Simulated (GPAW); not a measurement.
## A GW run on BaTiO3 (Pm-3m) in GPAW, with inputs changed

Aim: change inputs of a GW run on BaTiO3 (Pm-3m) and see what moves.

Main program and level: GPAW 26.7.0; PBE and many-body steps on it, plane waves.

### Step 1. The starting structure

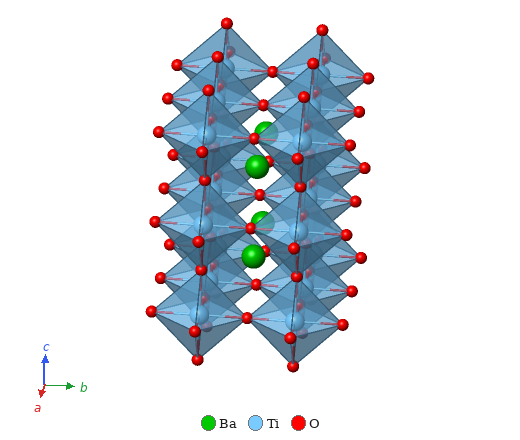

Start, viewed slightly off an axis; barium green, titanium blue, oxygen red. 2×1×2 cells are drawn. Some periodic images of atoms are drawn too.

Structure file:

```xyz
5
Lattice="4.0060 0.0000 0.0000 0.0000 4.0060 0.0000 0.0000 0.0000 4.0060" Properties=species:S:1:pos:R:3 pbc="T T T"
Ba    2.0030    2.0030    2.0030
Ti    0.0000    0.0000    0.0000
O     2.0030    0.0000    0.0000
O     0.0000    2.0030    0.0000
O     0.0000    0.0000    2.0030
```

The cell and positions come from the Crystallography Open Database and are kept as given unless a step says otherwise. Spin-orbit coupling is left out unless a step names it.

### Step 2. Base

This step: GPAW 26.7.0; G0W0 on PBE, plane waves, PAW.

G0W0 replaces the xc potential by the self-energy, built once from these orbitals. Only a window of levels is corrected, while the sums run over the empty bands that the input names.

run.py

```python
import json
import numpy as np
from gpaw.mpi import world
from gpaw.response.g0w0 import G0W0

gw = G0W0('full.gpw',
    filename='gw',
    kpts=[0, 9],
    bands=(18, 22),
    ecut=175,
    nbands=337,
    integrate_gamma='WS',
    mpa={'npoles': 4, 'wrange': [0, 40], 'varpi': 20.0, 'eta0': 0.01, 'eta_rest': 1.0, 'alpha': 1})
gw.calculate()
res = {mode: {k: v for k, v in r.items() if k != 'sigma_eskwn'}
       for mode, r in gw.all_results.items()}

if world.rank == 0:
    with open('result.json', 'w') as f:
        json.dump(res, f, default=lambda x: x.tolist())
```

Command:

```console
$ mpirun -n 4 gpaw python run.py
```

Numbers of over 12 decimals in the logs are rounded to 6 here.

Output:

```text
Using integrator: PointIntegrator
FrequencyGridDescriptor(from 0.000+0.010j to 40.000+20.000j eV, 8 points)
Nonperiodic BCs:  [False False False]
Using integrator: PointIntegrator
FrequencyGridDescriptor(from 0.000+0.010j to 40.000+20.000j eV, 8 points)
Nonperiodic BCs:  [False False False]
  ___  _ _ _
 |   || | | |
 | | || | | |
 |__ ||_____|
 |___|

BZ k-points: Symmetries present (total): 48

  [... matrices ...]
64 k-points: 4 x 4 x 4 Monkhorst-Pack grid + [1/8,1/8,1/8]
10 k-points in the irreducible part of the Brillouin zone
       k-points in crystal coordinates                weights
   0:     0.00000000    0.00000000    0.00000000          1/64
   1:     0.25000000    0.00000000    0.00000000          6/64
   2:     0.25000000    0.25000000    0.00000000         12/64
   3:     0.25000000    0.25000000    0.25000000          8/64
   4:     0.50000000    0.00000000    0.00000000          3/64
   5:     0.50000000    0.25000000    0.00000000         12/64
   6:     0.50000000    0.25000000    0.25000000         12/64
   7:     0.50000000    0.50000000    0.00000000          3/64
   8:     0.50000000    0.50000000    0.25000000          6/64
   9:     0.50000000    0.50000000    0.50000000          1/64

Distributing spins, k-points and bands (1 x 2 x 4) over 4 processes
Number of blocks: 1

Quasi particle states:
k-points (IBZ indices): [0, 9]
Band range: (18, 22)
  [... matrices ...]
Computational parameters:
Plane wave cut-off: 175 eV
Number of bands: 337
Coulomb cutoff: None
Broadening: 0.1 eV

fxc modes: GW
Kernel: RPA
Using multipole approximation:
  Number of poles: 4
  Energy range: Re(E[-1]) = 1.470 Hartree
  Imaginary range: Im(E[-1]) = 0.735 Hartree
  Imaginary shift: Im(E[1]) = 0.037 Hartree
  Imaginary Origin shift: Im(E[0])= 0.000 Hartree
Summing all q:

Calculating screened Coulomb potential
No Coulomb truncation
FrequencyGridDescriptor(from 0.000+0.010j to 40.000+20.000j eV, 8 points)
Removing empty qpoint cache files...

Calculating chi0 body with:
    Ground state adapter containing:
    Number of spins: 1
    Number of kpoints: 64
    Number of irreducible kpoints: 10
    Number of completely occupied states: 20
    Number of partially occupied states: 20
    Occupied states memory: 4.21875 M / cpu

    Linear response parametrization:
    q_c: [0.0, 0.0, 0.0]
    Number of frequency points: 8
    Planewave cutoff: 175.0
    Number of bands: 337
    Number of planewaves: 341
    Broadening (eta): 1e-06
    comm.size: 4
    kncomm.size: 4
    blockcomm.size: 1

    Memory estimate of potentially large arrays:
        chi0_wGG: 14.194458 M / cpu
Integrating chi0 body.

Symmetries of q_c:
    Direct symmetries (Uq -> q): 48
    Indirect symmetries (TUq -> q): 0
In total 48 allowed symmetries.

  [... matrices ...]
10 groups of equivalent kpoints. 84.375% reduction.

Integral kind: response function
Integrating chi0 head and wings.

Symmetries of q_c:
    Direct symmetries (Uq -> q): 48
    Indirect symmetries (TUq -> q): 0
In total 48 allowed symmetries.

  [... matrices ...]
10 groups of equivalent kpoints. 84.375% reduction.

Integral kind: response function wings

Calculating chi0 body with:
    Ground state adapter containing:
    Number of spins: 1
    Number of kpoints: 64
    Number of irreducible kpoints: 10
    Number of completely occupied states: 20
    Number of partially occupied states: 20
    Occupied states memory: 4.21875 M / cpu

    Linear response parametrization:
[... the further q-points ...]

Results:
f:      Occupation numbers
eps:     KS-eigenvalues [eV]
vxc:     KS vxc [eV]
exx:     Exact exchange [eV]
sigma:   Self-energies [eV]
dsigma:  Self-energy derivatives
Z:       Renormalization factors
qp:      QP-energies [eV]

k-point 0 (0): (0.000, 0.000, 0.000)                GW
band       f     eps     vxc     exx   sigma  dsigma       Z      qp
                                                                   GW
  18   1.000   7.503 -21.292 -25.973   4.452  -0.402   0.713   7.341
  19   1.000   7.503 -21.292 -25.974   4.452  -0.402   0.713   7.339
  20   0.000   9.422 -20.230 -12.625  -5.652  -0.382   0.724  10.834
  21   0.000   9.422 -20.230 -12.625  -5.652  -0.382   0.724  10.834

k-point 1 (9): (0.500, 0.500, 0.500)                GW
band       f     eps     vxc     exx   sigma  dsigma       Z      qp
                                                                   GW
  18   1.000   7.641 -20.823 -25.880   4.809  -0.422   0.703   7.467
  19   1.000   7.641 -20.823 -25.881   4.809  -0.422   0.703   7.466
  20   0.000  11.824 -23.759 -14.713  -6.781  -0.528   0.654  13.306
  21   0.000  11.824 -23.759 -14.713  -6.781  -0.528   0.654  13.306
```

Run time: 26 min. Hardware: 4 MPI ranks of AMD EPYC 7571, shared host; peak memory 2.3 GiB; 1.7 h of CPU time.

Numbers from this step:

```
G0W0 gap on the points computed              : 3.367 eV
least direct G0W0 gap on the computed points : 3.493 eV
Z at the valence top                         : 0.7032
Z at the conduction bottom                   : 0.7236
starting gap on the mesh                     : 1.781 eV
k of the valence top                         : 0.5, 0.5, 0.5
k of the conduction bottom                   : 0, 0, 0
```

The gap on the mesh goes from 1.78 eV to 3.37 eV, a correction of +1.59 eV.

### Step 3. Number of poles

Changes to run.py since step 2:

```diff
@@ -12,3 +12,3 @@
     integrate_gamma='WS',
-    mpa={'npoles': 4, 'wrange': [0, 40], 'varpi': 20.0, 'eta0': 0.01, 'eta_rest': 1.0, 'alpha': 1})
+    mpa={'npoles': 3, 'wrange': [0, 30], 'varpi': 20.0, 'eta0': 0.01, 'eta_rest': 1.0, 'alpha': 1})
 gw.calculate()
```

Command:

```console
$ mpirun -n 4 gpaw python run.py
```

Output:

```text
Using integrator: PointIntegrator
FrequencyGridDescriptor(from 0.000+0.010j to 30.000+20.000j eV, 6 points)
Nonperiodic BCs:  [False False False]
Using integrator: PointIntegrator
FrequencyGridDescriptor(from 0.000+0.010j to 30.000+20.000j eV, 6 points)
Nonperiodic BCs:  [False False False]
  ___  _ _ _
 |   || | | |
 | | || | | |
 |__ ||_____|
 |___|

BZ k-points: Symmetries present (total): 48

  [... matrices ...]
64 k-points: 4 x 4 x 4 Monkhorst-Pack grid + [1/8,1/8,1/8]
10 k-points in the irreducible part of the Brillouin zone
       k-points in crystal coordinates                weights
   0:     0.00000000    0.00000000    0.00000000          1/64
   1:     0.25000000    0.00000000    0.00000000          6/64
   2:     0.25000000    0.25000000    0.00000000         12/64
[...]
8:     0.50000000    0.50000000    0.25000000          6/64
   9:     0.50000000    0.50000000    0.50000000          1/64

Distributing spins, k-points and bands (1 x 2 x 4) over 4 processes
Number of blocks: 1

Quasi particle states:
k-points (IBZ indices): [0, 9]
Band range: (18, 22)
  [... matrices ...]
Computational parameters:
Plane wave cut-off: 175 eV
Number of bands: 337
Coulomb cutoff: None
Broadening: 0.1 eV

fxc modes: GW
Kernel: RPA
Using multipole approximation:
  Number of poles: 3
  Energy range: Re(E[-1]) = 1.102 Hartree
  Imaginary range: Im(E[-1]) = 0.735 Hartree
  Imaginary shift: Im(E[1]) = 0.037 Hartree
  Imaginary Origin shift: Im(E[0])= 0.000 Hartree
Summing all q:

Calculating screened Coulomb potential
No Coulomb truncation
FrequencyGridDescriptor(from 0.000+0.010j to 30.000+20.000j eV, 6 points)
Removing empty qpoint cache files...

Calculating chi0 body with:
    Ground state adapter containing:
    Number of spins: 1
[...]
Number of frequency points: 6
    Planewave cutoff: 175.0
    Number of bands: 337
    Number of planewaves: 341
    Broadening (eta): 1e-06
    comm.size: 4
    kncomm.size: 4
    blockcomm.size: 1

    Memory estimate of potentially large arrays:
        chi0_wGG: 10.645844 M / cpu
Integrating chi0 body.

Symmetries of q_c:
    Direct symmetries (Uq -> q): 48
    Indirect symmetries (TUq -> q): 0
In total 48 allowed symmetries.

  [... matrices ...]
10 groups of equivalent kpoints. 84.375% reduction.

Integral kind: response function
Integrating chi0 head and wings.

Symmetries of q_c:
    Direct symmetries (Uq -> q): 48
    Indirect symmetries (TUq -> q): 0
In total 48 allowed symmetries.

  [... matrices ...]
10 groups of equivalent kpoints. 84.375% reduction.

Integral kind: response function wings

Calculating chi0 body with:
    Ground state adapter containing:
    Number of spins: 1
    Number of kpoints: 64
    Number of irreducible kpoints: 10
    Number of completely occupied states: 20
    Number of partially occupied states: 20
    Occupied states memory: 4.21875 M / cpu

    Linear response parametrization:
[... the further q-points ...]

Results:
f:      Occupation numbers
eps:     KS-eigenvalues [eV]
vxc:     KS vxc [eV]
exx:     Exact exchange [eV]
sigma:   Self-energies [eV]
dsigma:  Self-energy derivatives
Z:       Renormalization factors
qp:      QP-energies [eV]

k-point 0 (0): (0.000, 0.000, 0.000)                GW
band       f     eps     vxc     exx   sigma  dsigma       Z      qp
                                                                   GW
  18   1.000   7.503 -21.292 -25.973   4.946  -0.433   0.698   7.688
  19   1.000   7.503 -21.292 -25.974   4.946  -0.433   0.698   7.687
  20   0.000   9.422 -20.230 -12.625  -5.785  -0.430   0.699  10.694
[...]
k-point 1 (9): (0.500, 0.500, 0.500)                GW
band       f     eps     vxc     exx   sigma  dsigma       Z      qp
                                                                   GW
[...]
20   0.000  11.824 -23.759 -14.713  -7.040  -0.559   0.641  13.110
  21   0.000  11.824 -23.759 -14.713  -7.040  -0.559   0.641  13.110
```

The job ended after 21 min (4 MPI ranks; peak memory 2.3 GiB; 82 min of CPU time).

Numbers from this step:

- G0W0 gap on the points computed: 2.873 eV
- least direct G0W0 gap on the computed points: 3.005 eV
- Z at the valence top: 0.6887
- Z at the conduction bottom: 0.6991
- starting gap on the mesh: 1.781 eV
- k of the valence top: 0.5, 0.5, 0.5
- k of the conduction bottom: 0, 0, 0

Against G0W0 in GPAW (4×4×4 mesh, 337 bands, screening to 175 eV, multipole), the gap moves by −0.495 eV.

### Step 4. Side by side

Times are wall times on 4 MPI ranks of AMD EPYC 7571, shared host. The host was busy with other work, so they are no guide to cost.

```csv
run,mesh,bands,screening cutoff (eV),DFT gap (eV),gap on the mesh (eV),direct (eV),time
base,4×4×4,337,175,1.781,3.367,3.493,26 min
number of poles,4×4×4,337,175,1.781,2.873,3.005,21 min
```

### Step 5. Outcome

```
base            : 3.367 eV
number of poles : 2.873 eV
known limits    : not at the basis limit; no spin-orbit coupling; coarse k mesh
```

In words: Number of poles: −0.495 eV against base. Bands and cutoff are finite, so the gap is not at the basis limit. The miss can reach some tenths of an eV and take either sign; the mesh is an error of its own. These stock PAW sets were not made for GW. In the G0W0 runs levels were corrected at 2 k points alone, so a gap called «on the mesh» is the least over those, and an edge elsewhere would be missed. The 4×4×4 mesh is coarse for this cell, which bears on the long-range parts of exchange and screening. This is the ideal cubic cell; many perovskites, halides above all, are cubic only on average, and local tilts or off-centring can widen the gap. The many-body steps are scalar-relativistic: spin-orbit coupling is not in them.

[Paths, hosts, dates, memory and timing lines, banners, echoed tables and standing remarks are left out of the program output.]

[Logs are printed without paths, hosts, clocks, repeated set-up lines and the standing remarks that a program may print on its own settings, such as how far it seeks lower states.]

[Runs of the session that timed out or met a known fault of the program may be left out.]

[Hosts, paths, dates, database ids (printed as entryN), source tags and the programs' standing remarks are cut or masked in the printed files.]
